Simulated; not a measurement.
# The vacancy V_Mg in MgO (Fm-3m) at charge −1, part 2 of 3

One charge state (−1) of a vacancy in MgO (Fm-3m), run in a cell of 54 host atoms with 1 Mg taken out.

Plane-wave PAW DFT, r2SCAN; relaxation and single points of a defect supercell at fixed charge in a uniform background.

So far: Starting point; Relaxation, r2SCAN.

## (2) Relaxation, r2SCAN (continued)

Level of this step: plane-wave PAW DFT, r2SCAN; relaxation of all atoms of a defect supercell at fixed charge in a uniform background; PAW set soft_1.

Relaxation path:

```csv
step,energy less that of the first step (eV),largest force component (eV/Å)
1,0.0000,2.0895
2,-1.3504,0.6923
3,-1.7320,0.1452
4,-1.7412,0.1145
5,-1.7416,0.1011
6,-1.7435,0.0034
7,-1.7435,0.0034
```

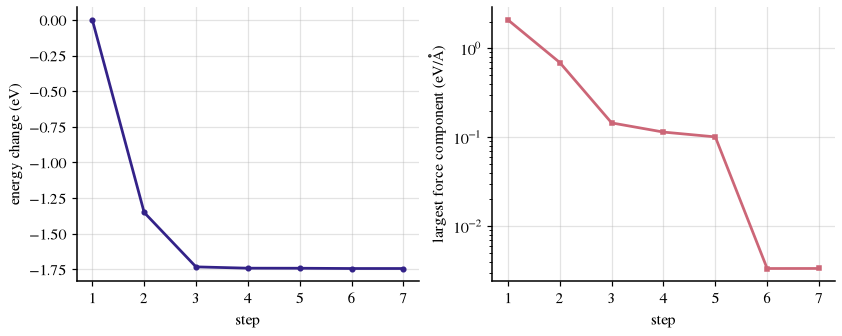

Energy and largest force along the relaxation.

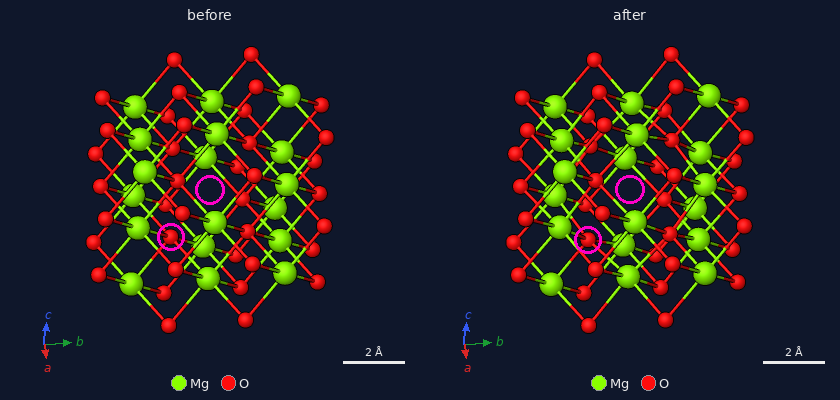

Before and after: the atoms that start within 5 Å of the centre. O44, which moves most, is ringed if it is among them. A ring with no atom in it marks the empty centre.

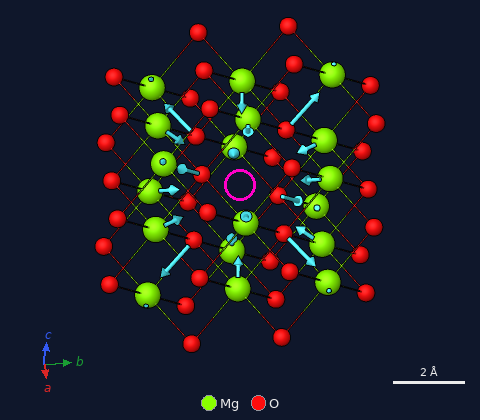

Displacements in the relaxation from the typed sites near the centre, exaggerated, the mean shift taken out; the longest in the cell stands for 0.13 Å. A ring marks the centre wherever it is empty.

The atoms that moved most (Å, from the sites as typed, ahead of the random displacement, the mean shift of all atoms taken out):

```csv
atom,dx,dy,dz,length
O44,-0.127,0.001,-0.004,0.127
O34,0.127,-0.001,0.004,0.127
O50,0.004,-0.001,0.127,0.127
O28,-0.004,0.002,-0.127,0.127
O46,-0.001,0.114,-0.001,0.114
O32,0.001,-0.114,0.001,0.114
Mg45,0.049,0.001,0.050,0.070
Mg39,-0.049,-0.001,-0.049,0.069
```

The largest force component ends at 0.0034 eV/Å, within the tolerance of 0.02 eV/Å. The energy fell by 1.74 eV, counted from the randomly displaced start.

The atoms nearest to the centre after the run:

```csv
atom,distance (Å)
O46,2.215
O32,2.220
O34,2.229
O28,2.230
O50,2.231
O44,2.232
Mg47,2.904
Mg39,2.905
Mg9,2.906
Mg45,2.906
Mg21,2.908
Mg37,2.909
Mg35,2.910
Mg13,2.912
Mg52,2.915
Mg15,2.916
```

## (3) Single point on the relaxed structure

Defect states can disperse in a cell of this size, so the energy is taken again at a 2×2×2 shifted mesh, on the relaxed structure. This run also reports how far each state near the gap is spread, and the spin density at the nuclei.

The sampling is now a 2×2×2 shifted mesh.

Contents of qm1_M1.point/input.yaml:

```yaml
crystal:
  checkpoint: "../qm1_M1.relax.run"
  host: checkpoint
total_charge: -1
basis:
  ecutwfc: 500
  xc_grid: 2
hamiltonian:
  xc: r2scan
  pseudopotentials: { kind: paw, paw: { folder: soft_1 } }
kpoints:
  mp_grid: { grid: [2, 2, 2], shift: [0.5, 0.5, 0.5] }
magnetization:
  spin_polarized: true
  initial_magnetization: 1
  spin_locking: { lock_magnetization: hard }
scf:
  occupations: { method: fermi_dirac, width: 0.01 }
  max_iter: 80
output:
  forces: true
  eigenvalues: true
  charged_corrections:
    epsilon: 3.24
    static_epsilon: 10.37
    defect_position: [0.666667, 0.666667, 0.333333]
  eigenstates: { localisation: true }
  populations: true
  efg: {}
  band_densities: [{ bands: [v1, v1] }, { bands: [c1, c1] }]
  write_density: true
  write_potential: true
  volumetric_format: npy
  elf: true
checkpoint:
  read: "../qm1_M1.relax.run"
  write: "../qm1_M1.point.run"
  compress: false
  write_wavefunctions: false
  write_every: 100000
```

On the command line:

```console
dft run input.yaml --threads 4 --pin off --max-ram 15073MiB --backend cpu --events-out ev --progress --plain --runs-dir out
```

Numbers of over 12 decimals in the logs are rounded to 6 here.

Log:

```text
[...]
crystal.checkpoint: the structure is that of <dir>, a `relax` run, at its step 7: its result, under r2scan at a charge of -1 e; 53 atoms read, 0 with a starting moment; crystal.structure_sha256 for this input is
[...]
Crystal: 53 atoms, lattice volume = 502.776 Å³
Basis set: ecut = 500 eV, 12675 PW (Γ), exchange–correlation on 144×144×144 points (8 copies of the dense FFT grid, shifted against one another)
Bands: 265, of which v1, the nominal top of the filled ones, is band 212 counted from 1 (211 counted from 0)
Symmetry: 1 space group operations
[...]
k-points: 4 of 8 (time reversal used)
[...]
Stability of the state it starts from, as read at its close in the collinear treatment: not read, because the mixer in use, unlike msr1, does not test its closes by its own steps (another_mixer); its run was given moments
Starting moments: Σ|m| = 1 μB on 53 of 53 sites; this step starts from the density that it was given
[...]
SCF iter   1: F=—  HF=-65511.748044 eV  |F-HF|=—  |Δ(HF+E_count)|=         —  Δρ=4.44e-3 (↑1.06e-3 ↓4.44e-3)  dr2=8.72e-2  dr2_τ=1.40e-3  dr2_m=2.21e-2  M=1.000 μB ∫|m|=1.153 μB  β_m=1.20  ethr=2.05e-5  ⟨swp⟩=5.8  Hψ=12683  notcnv=0
[...]
spin=Collinear: Kerker preconditioning applied to the charge; magnetization (m = ρ↑ − ρ↓) channel mixes plain (no charge-response kernel on spin).
SCF iter   2: F=—  HF=-65511.752024 eV  |F-HF|=—  |Δ(HF+E_count)|=   3.98e-3  Δρ=2.80e-3 (↑1.66e-3 ↓2.80e-3)  dr2=9.02e-2  dr2_τ=3.37e-4  dr2_m=2.00e-3  M=1.000 μB ∫|m|=1.148 μB  β_m=1.20  ethr=2.05e-5  ⟨swp⟩=2.9  Hψ=3333  notcnv=0  κ⁻¹=1.0e0(r=1)
[...]
SCF iter  18: F=-65511.749448 eV  HF=-65511.749448 eV  |F-HF|=1.08e-9  |Δ(HF+E_count)|=   2.42e-9  Δρ=6.00e-7 (↑2.87e-7 ↓6.00e-7)  dr2=3.32e-9  dr2_τ=5.58e-11  dr2_m=3.00e-10  M=1.000 μB ∫|m|=1.139 μB  ethr=2.42e-12  ⟨swp⟩=6.5  Hψ=9342  notcnv=0
SCF 1 converged in 18 iterations: F = -65511.749448 eV  dr2 = 3.32e-9
[...]
this state was not tested for a lower state beside it, because the mixer in use, unlike msr1, does not test its closes by its own steps (another_mixer; see scf.mixing.algorithm and scf.lower_state_search)
SCF converged after 18 iterations
Magnetization: 1.0000 μB (212.0000 up, 211.0000 down)
Absolute magnetization: 1.1373 μB (∫|ρ↑−ρ↓|, with the PAW one-centre terms)
[...]
Per-site moments (μB) at R_I (Å): [(0.000432733, 0.819539), (0.033606, 0.866320), (-0.000265231, 0.866009), [... 50 left out ...]
Free energy (F): -65511.749448 eV
[...]
Internal energy: -65511.743866 eV  (E = F + TS)
E sigma→0 (E₀):  -65511.746657 eV
Entropy (-TS):   -0.005582 eV (-0.105 meV/atom)
Fermi energy:    7.414967 (↑ 10.380583, ↓ 7.414967) eV
[...]
--- Forces (eV/Å), atoms counted from 1 ---
  atom   1  Mg     0.07516276    -0.05442659     0.10215074
  atom   2  O      0.00906487    -0.04212295     0.00893130
  [... 6 atoms left out ...]
  atom   9  Mg    -0.01856064     0.08082556    -0.01791381
  [... 18 atoms left out ...]
  atom  28  O      0.07759441    -0.02681578     0.11977648
  [... 3 atoms left out ...]
  atom  32  O     -0.01576669     0.05461251    -0.01837837
  [... 1 atom left out ...]
  atom  34  O     -0.12112867     0.02211611    -0.07580893
  [... 4 atoms left out ...]
  atom  39  Mg     0.08920560    -0.00847635     0.08913129
  [... 4 atoms left out ...]
  atom  44  O      0.12487950    -0.02088659     0.07638124
  atom  45  Mg    -0.08528885     0.00729551    -0.09424433
  atom  46  O      0.01525332    -0.05774853     0.02023354
  atom  47  Mg    -0.01636175     0.07786231    -0.02462118
  [... 2 atoms left out ...]
  atom  50  O     -0.07487550     0.02392136    -0.12044350
  [... 3 atoms left out ...]
  max |Σ_I F_I| component: 7.80e-3 eV/Å
--- PAW observables at the nuclei: V_zz in 10²¹ V/m², potentials from the cell's mean, atoms counted from 1 ---
  [... 16 lines on atoms farther from the defect left out ...]
  atom   9  Mg V_zz =    -0.385433   η = 0.0291   by run symmetry: allowed
            electrostatic potential = -1105.165783 V   contact ρ = 7811.531581 e/Å³   contact ρ_s (e/Å³): all electrons -0.035322, valence -0.034558
  [... 36 lines on atoms farther from the defect left out ...]
  atom  28  O  V_zz =    -0.772710   η = 0.8194   by run symmetry: allowed
[...]
atom  32  O  V_zz =    +1.555132   η = 0.3772   by run symmetry: allowed
[...]
atom  34  O  V_zz =    -0.761471   η = 0.7241   by run symmetry: allowed
[...]
atom  39  Mg V_zz =    -0.430252   η = 0.0888   by run symmetry: allowed
[...]
atom  44  O  V_zz =    -0.763040   η = 0.6782   by run symmetry: allowed
[...]
atom  45  Mg V_zz =    -0.430860   η = 0.0873   by run symmetry: allowed
[...]
atom  46  O  V_zz =    +1.500067   η = 0.3912   by run symmetry: allowed
[...]
atom  47  Mg V_zz =    -0.387195   η = 0.0133   by run symmetry: allowed
[...]
atom  50  O  V_zz =    -0.757883   η = 0.7035   by run symmetry: allowed
[...]
--- Charged-cell corrections in eV (Makov–Payne, q = -1.000 e, ε = 3.240 of the electrons, 10.370 with the ions) ---
[...]
E_corr1          = +0.807157  (monopole, q²α_M/2εL)
  F Makov-Payne    = n/a  (the rows are of the electrons' constant alone; dft place-levels tells what screens the charge)
[...]
--- Band table (eV; the first three rows and the last of 8) ---
[...]
[... further k-points left out ...]
--- Löwdin populations: 53 sites ---
  site symbol       q [e]    m [muB]
     0     Mg      8.4402    -0.0022
     1      O      7.4082     0.0363
  [... 6 atoms left out ...]
     8     Mg      8.4327    -0.0022
  [... 18 atoms left out ...]
    27      O      7.3773     0.1037
  [... 3 atoms left out ...]
    31      O      7.3557     0.1366
  [... 1 atom left out ...]
    33      O      7.3787     0.1016
  [... 4 atoms left out ...]
    38     Mg      8.4330    -0.0019
  [... 4 atoms left out ...]
    43      O      7.3796     0.1002
    44     Mg      8.4330    -0.0019
    45      O      7.3569     0.1348
    46     Mg      8.4326    -0.0022
  [... 2 atoms left out ...]
    49      O      7.3791     0.1010
  [... 3 atoms left out ...]
  spilling = 0.008584 (of n_electrons = 423.000000)
--- Band densities, each state counted as filled ---
  window                                       electrons  max residual (eV)  cut levels
  bands: [v1, v1]                    1.000000 + 1.000000             1.2e-7           0
  bands: [c1, c1]                    1.000000 + 1.000000             1.3e-4           0
```

Run time: 4.1 min. Hardware: 4 threads of Arm Neoverse V1, shared host; peak memory 3.8 GiB.

Under r2SCAN at a 2×2×2 shifted mesh the largest force component on this structure is 0.12 eV/Å, so it isn't at rest in these settings.

States next to the filling edge at the first k-point, on the run's own zero (eigenstates.tsv). The participation number counts the atoms that a state is spread over, of 53; bands count from 0.

```csv
spin,band,energy (eV),occupation,participation,largest share on,share
down,205,6.935,1.00,25.1,O36,0.06
down,206,6.939,1.00,24.2,O22,0.09
down,207,7.066,1.00,15.1,O46,0.10
down,208,7.357,1.00,9.5,O44,0.16
down,209,7.386,0.95,9.5,O46,0.20
down,210,7.419,0.39,16.6,O34,0.11
down,211,7.452,0.02,14.9,O32,0.15
down,212,13.513,0.00,52.6,O6,0.02
down,213,15.437,0.00,51.9,O8,0.02
down,214,16.112,0.00,47.8,O6,0.04
down,215,16.182,0.00,46.4,O10,0.03
up,206,6.867,1.00,23.9,O22,0.09
up,207,6.924,1.00,21.7,O44,0.08
up,208,7.054,1.00,12.5,O46,0.17
up,209,7.095,1.00,11.0,O44,0.14
up,210,7.251,1.00,26.7,O46,0.06
up,211,7.267,1.00,25.9,O44,0.07
up,212,13.493,0.00,52.6,O6,0.02
up,213,15.418,0.00,52.0,O8,0.02
up,214,16.093,0.00,48.3,O6,0.04
up,215,16.164,0.00,46.7,O10,0.03
up,216,16.165,0.00,46.5,O22,0.04
```

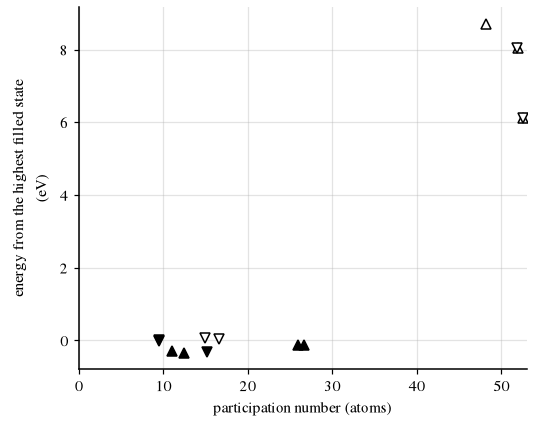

States next to the filling edge at the first k-point: energy against spread. Filled marks are occupied, open marks empty; triangles up and down are the spins.

Löwdin populations of the atoms near the centre, and their excess over far atoms of the same element, which can also hold differences between inequivalent host sites (the log counts sites from 0):

```csv
atom,distance from the centre (Å),electrons,excess
O46,2.21,7.357,-0.058
O32,2.22,7.356,-0.059
O34,2.23,7.379,-0.036
O28,2.23,7.377,-0.038
O50,2.23,7.379,-0.036
O44,2.23,7.380,-0.035
Mg47,2.90,8.433,-0.006
Mg39,2.91,8.433,-0.006
```

The largest moments in the atoms' spheres: O32 0.12, O46 0.12, O28 0.09, O34 0.09, O50 0.09, O44 0.09 μB.

Isotropic hyperfine couplings from the contact spin densities (Fermi contact term with core polarisation, no dipolar part), the largest:

```csv
atom,isotope,distance from the centre (Å),contact spin density (e/Å³),A (MHz)
O32,17O,2.22,0.126,-11.3
O46,17O,2.21,0.124,-11.1
O28,17O,2.23,0.0883,-7.9
O34,17O,2.23,0.0861,-7.7
O50,17O,2.23,0.0857,-7.7
O44,17O,2.23,0.0848,-7.6
O24,17O,4.70,0.0276,-2.5
O4,17O,4.70,0.0267,-2.4
O42,17O,4.70,0.0265,-2.4
O2,17O,4.70,0.0265,-2.4
```

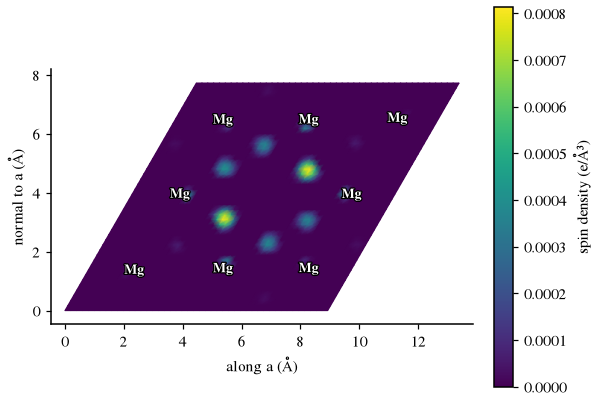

Spin density in the ac plane at fractional y = 0.667, through the centre, with atoms of Mg within 0.45 Å of it.

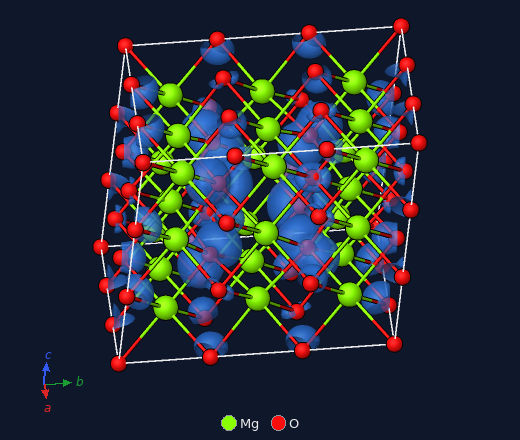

Surface of spin density = 0.01 e/Å³, which holds about 70 % of the integral of its size. Bonds to atoms that aren't drawn are left out.

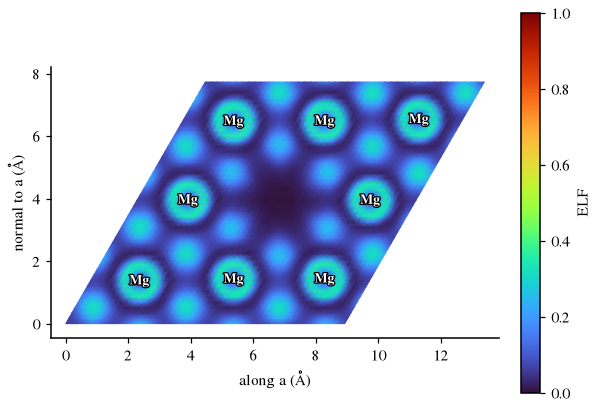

ELF in the ac plane at fractional y = 0.667, through the centre, with atoms of Mg within 0.45 Å of it. It is the smooth field of the valence electrons, not physical close to the nuclei.

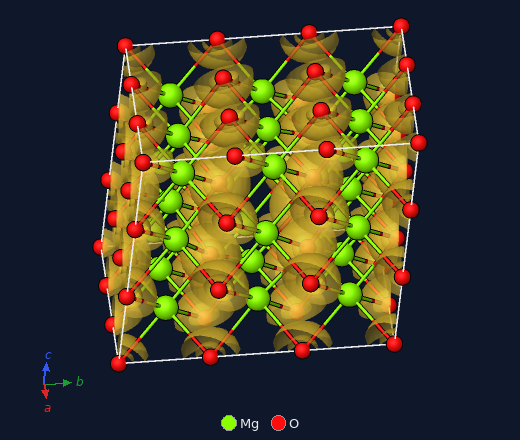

Surface of ELF = 0.76. Bonds to atoms that aren't drawn are left out.

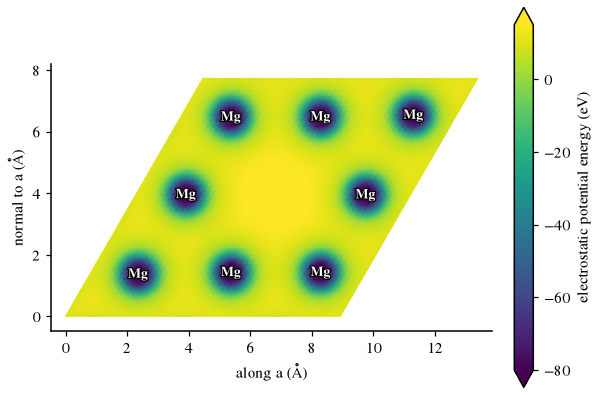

Electrostatic potential energy in the ac plane at fractional y = 0.667, through the centre, with atoms of Mg within 0.45 Å of it. With pseudopotentials it is smooth inside the atoms' cores, unlike the true potential.

(Part 2 of 3 ends here.)

[Logs are printed without paths, hosts, clocks, repeated set-up lines and the standing remarks that a program may print on its own settings, such as how far it seeks lower states.]

[Hosts, paths, dates, database ids (printed as entryN), source tags and the programs' standing remarks are cut or masked in the printed files.]

[A defect's name tells the site on which it was built; relaxed atoms can leave that site.]

[For some hosts the program warned that the k-mesh of the response run may be too coarse for force constants and the static dielectric constant; such warnings are not shown here.]
